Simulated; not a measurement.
# BaMn₂As₂: zone-centre modes as displacements

BaMn₂As₂ in the tetragonal space group I4/mmm, with a = 3.787 Å and c = 13.093 Å. Drawn are three of the zone-centre modes. The arrows give direction and relative size of each atom's displacement. Modes computed with LDA by linear response (a plane-wave cutoff of 420 eV and 16 × 16 × 16 k-points), at the computed lattice constants.

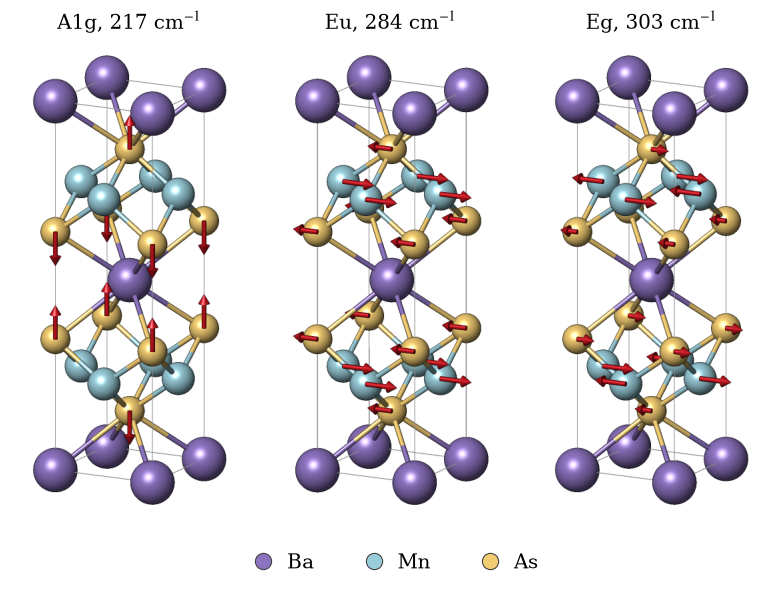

The A1g mode at 217 cm⁻¹: the Ba atom and the Mn atoms stay at rest and the As atoms move. The Eu mode at 284 cm⁻¹ is twofold, so the motion can also point elsewhere; in it Mn has 54 % of the kinetic energy. The Eg mode at 303 cm⁻¹ is twofold, so the motion can also point elsewhere; in it only Mn and As atoms move.

The run is spin-polarised and ferromagnetic; other magnetic orders weren't compared here.

The run (DFPT phonons, LDA, spin-polarised, BaMn2As2, 5 atoms, k-mesh 16×16×16, cutoff 420 eV) took 53 s on 1 × NVIDIA GB200 (shared by up to 2 runs) with 16 threads of Arm Neoverse V2, shared host.
